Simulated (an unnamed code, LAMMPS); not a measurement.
# An extra electron or hole in glassy 32SiO2-44B2O3-12CaO-12K2O (mol %) (128 atoms)

Aim: add and remove one electron in glassy 32SiO2-44B2O3-12CaO-12K2O (mol %) (128 atoms), with atoms held and relaxed, and read trapping energy and localisation.

Program: the unnamed code. Level of theory: Kohn-Sham DFT, PBE, PAW (set soft_2), plane waves. Results are calculated unless marked as measured.

### Step 1. Set-up

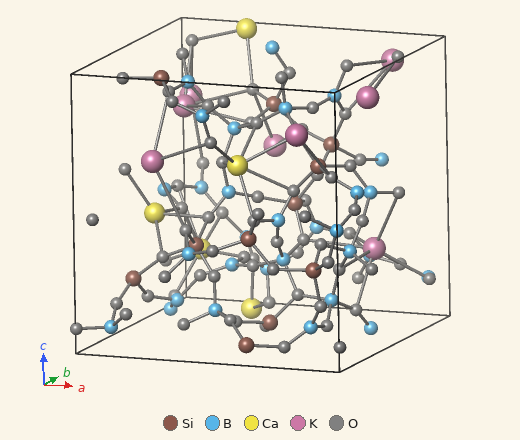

The cell as given, slightly off an axis (silicon brown, boron blue, calcium yellow, potassium pink, oxygen grey). Bonds to atoms that aren't drawn are left out. Some periodic images of atoms are drawn too.

The cell holds 128 atoms: 11 Si, 30 B, 4 Ca, 8 K and 75 O. Cell: a = 11.937 Å, b = 11.937 Å, c = 11.937 Å, α = 90.0°, β = 90.0°, γ = 90.0°. 128 atoms (11 Si, 30 B, 4 Ca, 8 K, 75 O) placed at random at 2.23 g/cm³, melted at 3000 K for 20 ps at fixed volume with the Buckingham and Coulomb pair potential of Guillot and Sator (Geochim. Cosmochim. Acta 71, 1249 (2007)) with the boron terms of Wang et al. (J. Non-Cryst. Solids 498, 294 (2018)). Quenched from 3000 K to 300 K at 20 K/ps and fixed volume, held 10 ps at zero pressure.

Limits known from the start: The quench rate of 20 K/ps is many orders above laboratory rates, so the cell is likely richer in defects and strain than a real sample. The starting topology of bonds comes from the classical model, and needn't be the one that DFT or experiment would give. The Brillouin zone is sampled at Γ only, in a cell whose shortest periodic width is 12 Å.

### Step 2. Single point at the start

A single point comes first, to see the forces before anything moves.

input.yaml reads:

```yaml
crystal:
  lattice:
    - [11.93712, 0.0, 0.0]
    - [0.0, 11.93712, 0.0]
    - [0.0, 0.0, 11.93712]
  atoms:
    - { symbol: Si, position: [0.45392, 0.74331, 0.7732] }
    - { symbol: Si, position: [0.60885, 0.09213, 0.0527] }
    - { symbol: Si, position: [0.61606, 0.11215, 0.42871] }
    - { symbol: Si, position: [0.56355, 0.65568, 0.44341] }
    - { symbol: Si, position: [0.2679, 0.17634, 0.9686] }
    - { symbol: Si, position: [0.54863, 0.45015, 0.05697] }
    - { symbol: Si, position: [0.33447, 0.30375, 0.34902] }
    - { symbol: Si, position: [0.09742, 0.29801, 0.21571] }
    - { symbol: Si, position: [0.7619, 0.40345, 0.63965] }
    - { symbol: Si, position: [0.65983, 0.76527, 0.63717] }
    - { symbol: Si, position: [0.83662, 0.16795, 0.31954] }
    - { symbol: B, position: [0.09984, 0.08396, 0.08586] }
    - { symbol: B, position: [0.77949, 0.46102, 0.15066] }
    - { symbol: B, position: [0.62793, 0.35264, 0.44813] }
    - { symbol: B, position: [0.39238, 0.10094, 0.36234] }
    - { symbol: B, position: [0.4066, 0.49721, 0.73286] }
    - { symbol: B, position: [0.56788, 0.8391, 0.32112] }
    - { symbol: B, position: [0.42841, 0.24615, 0.13506] }
    - { symbol: B, position: [0.95254, 0.92404, 0.15035] }
    - { symbol: B, position: [0.76202, 0.9747, 0.54799] }
    - { symbol: B, position: [0.38419, 0.48928, 0.50569] }
    - { symbol: B, position: [0.62275, 0.44772, 0.82827] }
    - { symbol: B, position: [0.58193, 0.50236, 0.27403] }
    - { symbol: B, position: [0.71772, 0.66487, 0.83656] }
    - { symbol: B, position: [0.05653, 0.68787, 0.45262] }
    - { symbol: B, position: [0.17755, 0.498, 0.10395] }
    - { symbol: B, position: [0.90127, 0.53883, 0.52788] }
    - { symbol: B, position: [0.39951, 0.78512, 0.17262] }
    - { symbol: B, position: [0.79206, 0.23981, 0.0988] }
    - { symbol: B, position: [0.88493, 0.38329, 0.34715] }
    - { symbol: B, position: [0.27007, 0.4101, 0.90801] }
    - { symbol: B, position: [0.45666, 0.09257, 0.86199] }
    [... 90 atom lines left out ...]
    - { symbol: O, position: [0.82082, 0.27648, 0.38974] }
    - { symbol: O, position: [0.52052, 0.1613, 0.12228] }
    - { symbol: O, position: [0.00036, 0.82072, 0.16829] }
    - { symbol: O, position: [0.9996, 0.00888, 0.08779] }
    - { symbol: O, position: [0.34956, 0.07832, 0.90912] }
    - { symbol: O, position: [0.90317, 0.45807, 0.44248] }
kpoints:
  mp_grid: { grid: [1, 1, 1] }
hamiltonian:
  xc: pbe
scf:
  occupations: { method: fixed }
output:
  forces: true
```

Command:

```console
$ dft run input.yaml --threads 4 --pin off --max-ram 8192MiB --backend cpu --events-out ev --progress --plain --runs-dir out
```

Numbers of over 12 decimals in the logs are rounded to 6 here.

The log of the run:

```text
[...]
Pseudopotentials: kind: paw
Pseudopotential: Si, paw, valence charge 4, recommended cutoff 420 eV (normal), Si.paw
Pseudopotential: B, paw, valence charge 3, recommended cutoff 420 eV (normal), B.paw
Pseudopotential: Ca, paw, valence charge 10, recommended cutoff 420 eV (normal), Ca.paw
Pseudopotential: K, paw, valence charge 9, recommended cutoff 420 eV (normal), K.paw
Pseudopotential: O, paw, valence charge 6, recommended cutoff 420 eV (normal), O.paw
[...]
Crystal: 128 atoms, lattice volume = 1700.978 Å³
Basis set: ecut = 420 eV, 33131 PW (Γ), exchange–correlation on 160×160×160 points (8 copies of the dense FFT grid, shifted against one another)
Bands: 476, of which v1, the nominal top of the filled ones, is band 348 counted from 1 (347 counted from 0)
Symmetry: 1 space group operations
Space group: P1 (ITA 1), of the structure as read, at distance tolerance 1.2e-4 Å
k-points: 1
[...]
Initial density: superposition of atomic densities (neutral atoms: chi_scale 0, normalization atom), corrected by the library's trained network
Initial wavefunctions: pseudopotential atomic-orbital guess
[...]
SCF iter   1: F=—  HF=-73911.876116 eV  |F-HF|=—  |Δ(HF+E_count)|=         —  Δρ=3.43e-3  dr2=3.68e-1  ethr=1.77e-3  ⟨swp⟩=6.0  Hψ=1561  notcnv=0  defer=126
preconditioner: auto → Resta (q_TF=auto, 2.351 Å⁻¹)  ε∞=3.0  [insulator: Δε(μ)=1.629 eV  Ē_g=16.429 eV  n_scr=364 (ndim 8)  ℏωp=23.3 eV  f_vac=0.182  ε∞_Penn≈3.0]
SCF iter   2: F=—  HF=-73911.838296 eV  |F-HF|=—  |Δ(HF+E_count)|=   3.78e-2  Δρ=1.87e-3  dr2=1.05e-1  ethr=5.29e-5  ⟨swp⟩=4.0  Hψ=825  notcnv=0  defer=126
SCF iter   3: F=—  HF=-73911.826589 eV  |F-HF|=—  |Δ(HF+E_count)|=   1.17e-2  Δρ=1.03e-3  dr2=3.18e-2  ethr=1.51e-5  ⟨swp⟩=5.0  Hψ=613  notcnv=0  defer=106
automatic band count: iteration 3 solves 456 bands in place of 476: the levels show a gap, and the empty bands left out lie too high to hold charge; the band table lists the bands solved (type scf.n_extra_bands for more)
SCF iter   4: F=—  HF=-73911.821250 eV  |F-HF|=—  |Δ(HF+E_count)|=   5.34e-3  Δρ=3.93e-4  dr2=3.61e-3  ethr=4.57e-6  ⟨swp⟩=5.0  Hψ=642  notcnv=0  defer=106
SCF iter   5: F=—  HF=-73911.821360 eV  |F-HF|=—  |Δ(HF+E_count)|=   1.10e-4  Δρ=2.51e-4  dr2=1.14e-3  ethr=5.19e-7  ⟨swp⟩=4.0  Hψ=638  notcnv=0  defer=106
[...]
SCF iter  10: F=—  HF=-73911.821364 eV  |F-HF|=—  |Δ(HF+E_count)|=   5.67e-7  Δρ=4.62e-6  dr2=3.05e-7  ethr=8.16e-11  ⟨swp⟩=2.0  Hψ=642  notcnv=0  defer=106
SCF iter  11: F=-73911.821364 eV  HF=-73911.821364 eV  |F-HF|=1.02e-8  |Δ(HF+E_count)|=   1.73e-9  Δρ=1.00e-6  dr2=1.68e-8  ethr=1.44e-11  ⟨swp⟩=3.0  Hψ=1470  notcnv=0
SCF 1 converged in 11 iterations: F = -73911.821364 eV  dr2 = 1.68e-8
[...]
SCF converged after 11 iterations
Free energy (F): -73911.821364 eV
Harris-Foulkes:  -73911.821364 eV  (|F-HF|=1.02e-8)
Internal energy: -73911.821364 eV  (E = F + TS)
E sigma→0 (E₀):  -73911.821364 eV
Fermi energy:    3.986294 eV
--- Per-component energies (eV) ---
[...]
Σ components = -73911.821364   (vs F -73911.821364, Δ=0.00e0)
--- Forces (eV/Å), atoms counted from 1 ---
  atom   1  Si    -1.14222670    -1.88377073     1.17419427
  atom   2  Si    -1.97311877     1.49300103     0.42706882
  atom   3  Si     1.56826676     1.99590517    -1.62776432
  atom   4  Si     0.47803281    -0.08417731    -0.58610447
[...]
atom 128  O      0.64858964     1.56577377     0.97605134
  max |Σ_I F_I| component: 6.92e-5 eV/Å
```

The job ended after 19 s (4 threads of Arm Neoverse V2, shared host; peak memory 2.3 GiB).

The r.m.s. force at the start is 1.1 eV/Å.

### Step 3. Relaxation

The atoms are relaxed in the fixed cell, aiming at the force tolerance of the input.

input.yaml reads:

```yaml
crystal:
  lattice:
    - [11.93712, 0.0, 0.0]
    - [0.0, 11.93712, 0.0]
    - [0.0, 0.0, 11.93712]
  atoms:
    [... the 128 atom lines of step 2 ...]
kpoints:
  mp_grid: { grid: [1, 1, 1] }
hamiltonian:
  xc: pbe
scf:
  occupations: { method: fixed }
output:
  forces: true
relax:
  f_tol: 0.05
  max_steps: 120
```

The log of the run:

```text
[...]
Crystal: 128 atoms, lattice volume = 1700.978 Å³
Basis set: ecut = 420 eV, 33131 PW (Γ), exchange–correlation on 160×160×160 points (8 copies of the dense FFT grid, shifted against one another)
Bands: 476, of which v1, the nominal top of the filled ones, is band 348 counted from 1 (347 counted from 0)
Symmetry: 1 space group operations
[...]
k-points: 1
[...]
SCF iter   1: F=—  HF=-73911.876114 eV  |F-HF|=—  |Δ(HF+E_count)|=         —  Δρ=3.43e-3  dr2=3.68e-1  ethr=1.77e-3  ⟨swp⟩=6.0  Hψ=1561  notcnv=0  defer=126
[...]
SCF iter   7: F=-73911.821358 eV  HF=-73911.821350 eV  |F-HF|=8.41e-6  |Δ(HF+E_count)|=   1.98e-5  Δρ=3.12e-5  dr2=2.11e-5  ethr=8.98e-9  ⟨swp⟩=3.0  Hψ=1414  notcnv=0
SCF 1 converged in 7 iterations: F = -73911.821358 eV  dr2 = 2.11e-5
[...]
relax step   1: F+E_penalty+E_count = -73911.82135821 eV  Δ(F+E_penalty+E_count) = +0.000e0 eV  max|allowed force component| = 4.058e0 eV/Å  Δτ_max = 0.0000 Å  (7 SCF iters, dr2 threshold 6.25e-5 eV, accepted)
[... from here on, the SCF cycles and remarks between the steps are left out ...]
relax step   2: F+E_penalty+E_count = -73917.83988882 eV  Δ(F+E_penalty+E_count) = -6.019e0 eV  max|allowed force component| = 2.508e0 eV/Å  Δτ_max = 0.1948 Å  (7 SCF iters, dr2 threshold 1.00e-4 eV, accepted)
relax step   3: F+E_penalty+E_count = -73921.31957931 eV  Δ(F+E_penalty+E_count) = -3.480e0 eV  max|allowed force component| = 8.238e-1 eV/Å  Δτ_max = 0.1949 Å  (7 SCF iters, dr2 threshold 1.00e-4 eV, accepted)
relax step   4: F+E_penalty+E_count = -73922.66894283 eV  Δ(F+E_penalty+E_count) = -1.349e0 eV  max|allowed force component| = 7.592e-1 eV/Å  Δτ_max = 0.1938 Å  (7 SCF iters, dr2 threshold 7.32e-5 eV, accepted)
relax step   5: F+E_penalty+E_count = -73923.37761087 eV  Δ(F+E_penalty+E_count) = -7.087e-1 eV  max|allowed force component| = 1.048e0 eV/Å  Δτ_max = 0.1934 Å  (7 SCF iters, dr2 threshold 6.22e-5 eV, accepted)
relax step   6: F+E_penalty+E_count = -73923.88794059 eV  Δ(F+E_penalty+E_count) = -5.103e-1 eV  max|allowed force component| = 3.591e-1 eV/Å  Δτ_max = 0.1929 Å  (7 SCF iters, dr2 threshold 1.00e-4 eV, accepted)
relax step   7: F+E_penalty+E_count = -73924.27092487 eV  Δ(F+E_penalty+E_count) = -3.830e-1 eV  max|allowed force component| = 3.989e-1 eV/Å  Δτ_max = 0.2000 Å  (7 SCF iters, dr2 threshold 1.51e-5 eV, accepted)
relax step   8: F+E_penalty+E_count = -73924.56669253 eV  Δ(F+E_penalty+E_count) = -2.958e-1 eV  max|allowed force component| = 3.096e-1 eV/Å  Δτ_max = 0.1993 Å  (7 SCF iters, dr2 threshold 1.87e-5 eV, accepted)
relax step   9: F+E_penalty+E_count = -73924.78047145 eV  Δ(F+E_penalty+E_count) = -2.138e-1 eV  max|allowed force component| = 2.678e-1 eV/Å  Δτ_max = 0.1919 Å  (6 SCF iters, dr2 threshold 5.77e-5 eV, accepted)
relax step  10: F+E_penalty+E_count = -73924.97023567 eV  Δ(F+E_penalty+E_count) = -1.898e-1 eV  max|allowed force component| = 1.982e-1 eV/Å  Δτ_max = 0.2000 Å  (7 SCF iters, dr2 threshold 4.32e-5 eV, accepted)
relax step  11: F+E_penalty+E_count = -73925.14294357 eV  Δ(F+E_penalty+E_count) = -1.727e-1 eV  max|allowed force component| = 1.908e-1 eV/Å  Δτ_max = 0.1959 Å  (7 SCF iters, dr2 threshold 2.15e-5 eV, accepted)
relax step  12: F+E_penalty+E_count = -73925.26119653 eV  Δ(F+E_penalty+E_count) = -1.183e-1 eV  max|allowed force component| = 4.494e-1 eV/Å  Δτ_max = 0.1951 Å  (7 SCF iters, dr2 threshold 1.99e-5 eV, accepted)
relax step  13: F+E_penalty+E_count = -73925.34003660 eV  Δ(F+E_penalty+E_count) = -7.884e-2 eV  max|allowed force component| = 8.362e-1 eV/Å  Δτ_max = 0.1960 Å  (6 SCF iters, dr2 threshold 1.00e-4 eV, accepted)
relax step  14: F+E_penalty+E_count = -73925.47656715 eV  Δ(F+E_penalty+E_count) = -1.365e-1 eV  max|allowed force component| = 2.723e-1 eV/Å  Δτ_max = 0.1947 Å  (6 SCF iters, dr2 threshold 1.00e-4 eV, accepted)
relax step  15: F+E_penalty+E_count = -73925.57745895 eV  Δ(F+E_penalty+E_count) = -1.009e-1 eV  max|allowed force component| = 3.364e-1 eV/Å  Δτ_max = 0.2000 Å  (7 SCF iters, dr2 threshold 7.87e-6 eV, accepted)
relax step  16: F+E_penalty+E_count = -73925.69255636 eV  Δ(F+E_penalty+E_count) = -1.151e-1 eV  max|allowed force component| = 3.713e-1 eV/Å  Δτ_max = 0.1949 Å  (7 SCF iters, dr2 threshold 1.20e-5 eV, accepted)
relax step  17: F+E_penalty+E_count = -73925.80024856 eV  Δ(F+E_penalty+E_count) = -1.077e-1 eV  max|allowed force component| = 3.703e-1 eV/Å  Δτ_max = 0.1951 Å  (6 SCF iters, dr2 threshold 1.00e-4 eV, accepted)
relax step  18: F+E_penalty+E_count = -73925.89556787 eV  Δ(F+E_penalty+E_count) = -9.532e-2 eV  max|allowed force component| = 3.204e-1 eV/Å  Δτ_max = 0.1951 Å  (6 SCF iters, dr2 threshold 1.00e-4 eV, accepted)
relax step  19: F+E_penalty+E_count = -73925.97848450 eV  Δ(F+E_penalty+E_count) = -8.292e-2 eV  max|allowed force component| = 2.809e-1 eV/Å  Δτ_max = 0.1953 Å  (6 SCF iters, dr2 threshold 7.69e-5 eV, accepted)
relax step  20: F+E_penalty+E_count = -73926.03362040 eV  Δ(F+E_penalty+E_count) = -5.514e-2 eV  max|allowed force component| = 3.527e-1 eV/Å  Δτ_max = 0.1934 Å  (6 SCF iters, dr2 threshold 5.91e-5 eV, accepted)
relax step  21: F+E_penalty+E_count = -73926.06938593 eV  Δ(F+E_penalty+E_count) = -3.577e-2 eV  max|allowed force component| = 3.301e-1 eV/Å  Δτ_max = 0.1883 Å  (6 SCF iters, dr2 threshold 9.56e-5 eV, accepted)
relax step  22: F+E_penalty+E_count = -73926.10073512 eV  Δ(F+E_penalty+E_count) = -3.135e-2 eV  max|allowed force component| = 5.612e-1 eV/Å  Δτ_max = 0.2000 Å  (7 SCF iters, dr2 threshold 9.54e-5 eV, accepted)
relax step  23: F+E_penalty+E_count = -73926.15192566 eV  Δ(F+E_penalty+E_count) = -5.119e-2 eV  max|allowed force component| = 2.309e-1 eV/Å  Δτ_max = 0.0905 Å  (6 SCF iters, dr2 threshold 1.00e-4 eV, accepted)
relax step  24: F+E_penalty+E_count = -73926.15370446 eV  Δ(F+E_penalty+E_count) = -1.779e-3 eV  max|allowed force component| = 3.552e-1 eV/Å  Δτ_max = 0.2000 Å  (7 SCF iters, dr2 threshold 9.02e-6 eV, accepted)
relax step  25: F+E_penalty+E_count = -73926.20435489 eV  Δ(F+E_penalty+E_count) = -5.065e-2 eV  max|allowed force component| = 1.346e-1 eV/Å  Δτ_max = 0.1219 Å  (7 SCF iters, dr2 threshold 2.14e-5 eV, accepted)
relax step  26: F+E_penalty+E_count = -73926.21594078 eV  Δ(F+E_penalty+E_count) = -1.159e-2 eV  max|allowed force component| = 2.313e-1 eV/Å  Δτ_max = 0.2000 Å  (8 SCF iters, dr2 threshold 2.60e-6 eV, accepted)
relax step  27: F+E_penalty+E_count = -73926.24734418 eV  Δ(F+E_penalty+E_count) = -3.140e-2 eV  max|allowed force component| = 1.896e-1 eV/Å  Δτ_max = 0.0770 Å  (7 SCF iters, dr2 threshold 7.68e-6 eV, accepted)
relax step  28: F+E_penalty+E_count = -73926.23778066 eV  Δ(F+E_penalty+E_count) = +9.564e-3 eV  max|allowed force component| = 3.730e-1 eV/Å  Δτ_max = 0.0474 Å  (5 SCF iters, dr2 threshold 2.42e-5 eV, rejected (line search))
relax step  29: F+E_penalty+E_count = -73926.25919188 eV  Δ(F+E_penalty+E_count) = -1.185e-2 eV  max|allowed force component| = 4.696e-2 eV/Å  Δτ_max = 0.0231 Å  (8 SCF iters, accepted)
relax step  30: F+E_penalty+E_count = -73926.26664006 eV  Δ(F+E_penalty+E_count) = -7.448e-3 eV  max|allowed force component| = 1.379e-1 eV/Å  Δτ_max = 0.0975 Å  (9 SCF iters, accepted)
relax step  31: F+E_penalty+E_count = -73926.27581173 eV  Δ(F+E_penalty+E_count) = -9.172e-3 eV  max|allowed force component| = 1.306e-1 eV/Å  Δτ_max = 0.1450 Å  (9 SCF iters, accepted)
relax step  32: F+E_penalty+E_count = -73926.29059716 eV  Δ(F+E_penalty+E_count) = -1.479e-2 eV  max|allowed force component| = 1.330e-1 eV/Å  Δτ_max = 0.1906 Å  (7 SCF iters, dr2 threshold 1.53e-5 eV, accepted)
relax step  33: F+E_penalty+E_count = -73926.30569827 eV  Δ(F+E_penalty+E_count) = -1.510e-2 eV  max|allowed force component| = 1.528e-1 eV/Å  Δτ_max = 0.1930 Å  (7 SCF iters, dr2 threshold 1.59e-5 eV, accepted)
relax step  34: F+E_penalty+E_count = -73926.31048593 eV  Δ(F+E_penalty+E_count) = -4.788e-3 eV  max|allowed force component| = 1.916e-1 eV/Å  Δτ_max = 0.2000 Å  (7 SCF iters, dr2 threshold 2.33e-5 eV, accepted)
relax step  35: F+E_penalty+E_count = -73926.32276011 eV  Δ(F+E_penalty+E_count) = -1.227e-2 eV  max|allowed force component| = 1.068e-1 eV/Å  Δτ_max = 0.1382 Å  (6 SCF iters, dr2 threshold 3.67e-5 eV, accepted)
relax step  36: F+E_penalty+E_count = -73926.22662002 eV  Δ(F+E_penalty+E_count) = +9.614e-2 eV  max|allowed force component| = 3.257e-1 eV/Å  Δτ_max = 0.1677 Å  (8 SCF iters, dr2 threshold 3.54e-6 eV, rejected (line search))
relax step  37: F+E_penalty+E_count = -73926.33374251 eV  Δ(F+E_penalty+E_count) = -1.098e-2 eV  max|allowed force component| = 5.383e-2 eV/Å  Δτ_max = 0.0477 Å  (10 SCF iters, accepted)
relax step  38: F+E_penalty+E_count = -73926.32571314 eV  Δ(F+E_penalty+E_count) = +8.029e-3 eV  max|allowed force component| = 1.240e-1 eV/Å  Δτ_max = 0.0993 Å  (9 SCF iters, rejected (line search))
relax step  39: F+E_penalty+E_count = -73926.33416367 eV  Δ(F+E_penalty+E_count) = -4.212e-4 eV  max|allowed force component| = 1.174e-1 eV/Å  Δτ_max = 0.0183 Å  (9 SCF iters, accepted)
relax step  40: F+E_penalty+E_count = -73926.33222964 eV  Δ(F+E_penalty+E_count) = +1.934e-3 eV  max|allowed force component| = 8.550e-2 eV/Å  Δτ_max = 0.0500 Å  (7 SCF iters, dr2 threshold 3.51e-6 eV, rejected (line search))
relax step  41: F+E_penalty+E_count = -73926.33645256 eV  Δ(F+E_penalty+E_count) = -2.289e-3 eV  max|allowed force component| = 5.167e-2 eV/Å  Δτ_max = 0.0222 Å  (8 SCF iters, accepted)
relax step  42: F+E_penalty+E_count = -73926.33585315 eV  Δ(F+E_penalty+E_count) = +5.994e-4 eV  max|allowed force component| = 2.752e-2 eV/Å  Δτ_max = 0.0250 Å  (8 SCF iters, rejected (line search))
relax step  43: F+E_penalty+E_count = -73926.33701135 eV  Δ(F+E_penalty+E_count) = -5.588e-4 eV  max|allowed force component| = 1.587e-2 eV/Å  Δτ_max = 0.0125 Å  (7 SCF iters, accepted)
SCF converged after 7 iterations
Free energy (F): -73926.337011 eV
[...]
Internal energy: -73926.337011 eV  (E = F + TS)
E sigma→0 (E₀):  -73926.337011 eV
Fermi energy:    3.450246 eV
[...]
Σ components = -73926.337011   (vs F -73926.337011, Δ=0.00e0)
--- Forces (eV/Å), atoms counted from 1 ---
  atom   1  Si    -0.00443828     0.00571206     0.00142635
  atom   2  Si    -0.00005063    -0.00094026     0.00088098
  atom   3  Si    -0.00202930    -0.00699958     0.00046933
  atom   4  Si     0.01072834    -0.00759791    -0.00551901
[...]
atom 128  O      0.00288585    -0.00302345     0.00049890
  max |Σ_I F_I| component: 1.07e-4 eV/Å
--- Relaxed structure (43 steps of the walk, 38 accepted, 0 SCFs on fresh bases) ---
  F+E_penalty+E_count = -73926.33701135 eV   max|allowed force component| = 1.587e-2 eV/Å
  atoms:
    - { symbol: Si, position: [0.416010, 0.737044, 0.776024] }
    - { symbol: Si, position: [0.619311, 0.113970, 0.059086] }
    - { symbol: Si, position: [0.617176, 0.140716, 0.449142] }
    - { symbol: Si, position: [0.570704, 0.657392, 0.432654] }
[...]
- { symbol: O, position: [0.925877, 0.499324, 0.432201] }
```

It took 9.8 min on 4 threads; peak memory 2.2 GiB.

The relaxation converged after 43 steps, 14.5 eV below its start, with a largest force component of 0.016 eV/Å.

(Continued in part 2 of 4.)

[Logs are printed without paths, hosts, clocks, repeated set-up lines and the standing remarks that a program may print on its own settings, such as how far it seeks lower states.]

[Hosts, paths, dates, database ids (printed as entryN), source tags and the programs' standing remarks are cut or masked in the printed files.]
